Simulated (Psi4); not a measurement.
# C2H3N (acetonitrile): BHLYP/def2-TZVP

What is the energy change on altering one bond length of C2H3N (acetonitrile) at BHLYP/def2-TZVP? 

The calculation is run with Psi4 1.11.

**Measured values to compare with.**

NIST CCCBDB quotes, for the gas: dipole moment 3.92 D.

The results are compared with them further down.

## 1. Starting point

C2H3N: 6 atoms, total charge 0, spin state singlet. SMILES: `CC#N`. Geometry: relaxed at PBE0-D4/def2-TZVP.

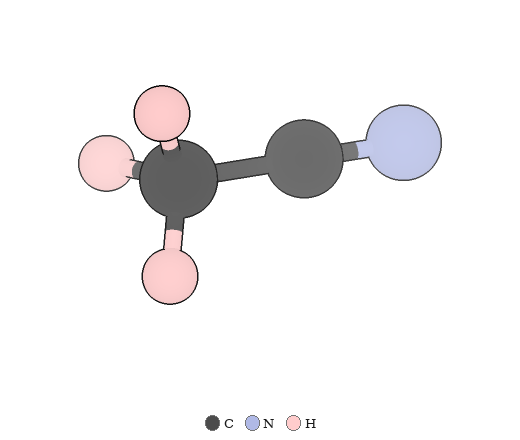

The structure, seen from a chosen angle (carbon dark grey, nitrogen light blue, hydrogen pink).

## 2. Energy and forces at BHLYP/def2-TZVP

File job.inp:

```
memory 2.2 GB

molecule molecule1 {
  0 1
  C     -0.53089966     0.63362517    -0.40491162
  C      1.04864682    -1.25139554     0.79988327
  N      2.30094943    -2.74607442     1.75496975
  H      0.21943500     1.10125680    -2.26735010
  H     -2.45101258    -0.08494319    -0.62213563
  H     -0.58711901     2.34751228     0.73954432
  units au
  symmetry c1
  no_reorient
  no_com
}

set basis def2-TZVP
set reference rks
set puream true
set e_convergence 1e-09
set d_convergence 1e-08
set scf_type pk
set dft_radial_points 99
set dft_spherical_points 590

E, wfn = gradient("bhhlyp", return_wfn=True)
```

Launch:

```sh
$ psi4 -n 1 job.inp job.out
```

job.out:

```text
[...]
  Running in c1 symmetry.
[...]
  Nuclear repulsion =   58.755196711164928
[...]
  Multiplicity = 1
[...]
  Nalpha       = 11
  Nbeta        = 11
[...]
    Number of basis functions: 111
[...]
   @RKS iter   1:  -132.54997903225117   -6.35702e-01   5.50621e-03 DIIS/ADIIS
[...]
   @RKS iter  10:  -132.72360473142942   -6.53699e-12   3.59683e-09 DIIS
[...]
    Orbital Energies [Eh]
    ---------------------
    Doubly Occupied:
       1A    -14.800872     2A    -10.637590     3A    -10.627788
       4A     -1.038901     5A     -0.890415     6A     -0.597792
       7A     -0.540138     8A     -0.540137     9A     -0.447197
      10A     -0.393489    11A     -0.393487
[...]
  @RKS Final Energy:  -132.72360473142942
   => Energetics <=
    Nuclear Repulsion Energy =             58.7551967111649276
    One-Electron Energy =                -294.1203629209674091
    Two-Electron Energy =                 112.3918842272405101
    DFT Exchange-Correlation Energy =      -9.7503227488674344
    Empirical Dispersion Energy =           0.0000000000000000
    VV10 Nonlocal Energy =                  0.0000000000000000
    Total Energy =                       -132.7236047314294183
[...]
 Multipole Moments:
 ------------------------------------------------------------------------------------
     Multipole            Electronic (a.u.)      Nuclear  (a.u.)        Total (a.u.)
 ------------------------------------------------------------------------------------
 L = 1.  Multiply by 2.5417464519 to convert [e a0] to [Debye]
 Dipole X            :        -17.3222406           16.3944324           -0.9278082
 Dipole Y            :         20.6726154          -19.5653173            1.1072981
 Dipole Z            :        -13.2123284           12.5046767           -0.7076516
 Magnitude           :                                                    1.6086355
[...]
  -Total Gradient:
     Atom            X                  Y                   Z
    ------   -----------------  -----------------  -----------------
       1        0.003921634975    -0.004675279382     0.002993680990
       2       -0.018913651717     0.022574564448    -0.014424361219
       3        0.018687888026    -0.022307762392     0.014250934147
       4        0.001980062051     0.001413073585    -0.005235070938
       5       -0.005417832623    -0.001873869357    -0.000676890446
       6       -0.000258013035     0.004869262673     0.003091702712
[...]
```

Wall time 17 s (1 thread of Intel Xeon 6975P-C (Granite Rapids), shared host); peak memory 0.83 GiB.

## 3. The distorted shape: the energy at BHLYP/def2-TZVP

File c2h3n.json:

```json
{
  "schema_name": "qcschema_input",
  "schema_version": 1,
  "molecule": {
    "schema_name": "qcschema_molecule",
    "schema_version": 2,
    "symbols": ["C", "C", "N", "H", "H", "H"],
    "geometry": [-1.32068612, 1.57615064, -1.00731851, 1.04864682, -1.25139554, 0.79988327, 2.30094943, -2.74607442, 1.75496975, -0.57035147, 2.04378227, -2.86975699, -3.24079905, 0.85758228, -1.22454253, -1.37690548, 3.29003775, 0.13713742],
    "molecular_charge": 0,
    "molecular_multiplicity": 1,
    "fix_symmetry": "c1"
  },
  "driver": "energy",
  "model": {
    "method": "bhhlyp",
    "basis": "def2-TZVP"
  },
  "keywords": {
    "reference": "rks",
    "puream": true,
    "e_convergence": 1e-09,
    "d_convergence": 1e-08,
    "scf_type": "pk",
    "dft_radial_points": 99,
    "dft_spherical_points": 590
  }
}
```

Launch:

```sh
$ psi4 --qcschema c2h3n.json -n 1 --memory 2200MB
```

stdout:

```text
[...]
  Running in c1 symmetry.
[...]
  Nuclear repulsion =   50.784985510263198
[...]
  Multiplicity = 1
[...]
  Nalpha       = 11
  Nbeta        = 11
[...]
    Number of basis functions: 111
[...]
   @RKS iter   1:  -132.43724277444161   -1.03217e+00   5.62584e-03 ADIIS/DIIS
[...]
   @RKS iter  11:  -132.60769781178178   -1.59162e-12   1.45337e-09 DIIS
[...]
    Orbital Energies [Eh]
    ---------------------
    Doubly Occupied:
       1A    -14.791208     2A    -10.707405     3A    -10.630638
       4A     -1.020484     5A     -0.852111     6A     -0.540500
       7A     -0.540498     8A     -0.507142     9A     -0.414247
      10A     -0.392374    11A     -0.392374
[...]
  @RKS Final Energy:  -132.60769781178178
   => Energetics <=
    Nuclear Repulsion Energy =             50.7849855102631977
    One-Electron Energy =                -278.2516177209475927
    Two-Electron Energy =                 104.5140503012886768
    DFT Exchange-Correlation Energy =      -9.6551159023860560
    Empirical Dispersion Energy =           0.0000000000000000
    VV10 Nonlocal Energy =                  0.0000000000000000
    Total Energy =                       -132.6076978117817760
[...]
 Multipole Moments:
 ------------------------------------------------------------------------------------
     Multipole            Electronic (a.u.)      Nuclear  (a.u.)        Total (a.u.)
 ------------------------------------------------------------------------------------
 L = 1.  Multiply by 2.5417464519 to convert [e a0] to [Debye]
 Dipole X            :          2.1171635           -3.4370971           -1.3199336
 Dipole Y            :         -2.5265932            4.1018375            1.5752444
 Dipole Z            :          1.6148688           -2.6216200           -1.0067512
 Magnitude           :                                                    2.2884859
[...]
```

The result, in JSON:

```text
{
 "driver": "energy",
 "model": {
  "method": "bhhlyp",
  "basis": "def2-TZVP"
 },
 "success": true,
 "return_result": -132.60769781178178,
 "properties": {
  "calcinfo_nbasis": 111,
  "calcinfo_nmo": 111,
  "calcinfo_nalpha": 11,
  "calcinfo_nbeta": 11,
  "calcinfo_natom": 6,
  "nuclear_repulsion_energy": 50.7849855102632,
  "return_energy": -132.60769781178178,
  "scf_one_electron_energy": -278.2516177209476,
  "scf_two_electron_energy": 104.51405030128868,
  "scf_xc_energy": -9.655115902386056,
  "scf_dipole_moment": [-1.3199335799147223, 1.5752443815396995, -1.0067511991572926],
  "scf_total_energy": -132.60769781178178,
  "scf_iterations": 11
 }
}
```

Wall time 12 s (1 thread of Intel Xeon 6975P-C (Granite Rapids), shared host); peak memory 0.82 GiB.

## 4. Outcome

Level: BHLYP/def2-TZVP.

```
                                                         quantity          value
                                        first shape: total energy  -132.72360 Eh
                                       first shape: dipole moment         4.09 D
                                         first shape: HOMO energy      -10.71 eV
                                         first shape: LUMO energy        1.37 eV
                                       first shape: HOMO–LUMO gap       12.07 eV
                            first shape: largest force on an atom     1.686 eV/Å
                                    distorted shape: total energy  -132.60770 Eh
                                   distorted shape: dipole moment         5.82 D
                                     distorted shape: HOMO energy      -10.68 eV
                                     distorted shape: LUMO energy       -1.70 eV
                                   distorted shape: HOMO–LUMO gap        8.97 eV
energy change with the C1–C2 bond stretched from 1.449 to 2.174 Å       3.154 eV
```

In words: With the C1–C2 bond stretched from 1.449 to 2.174 Å the energy rises by 3.15 eV (73 kcal/mol). The first shape isn't relaxed at this level, so the change isn't measured from a minimum. The largest force (first shape) is 1.69 eV/Å: the shape isn't a stationary point for this species at this level. The measured dipole moment is 3.92 D (NIST CCCBDB); the computed value is 0.17 D (4 %) too high.
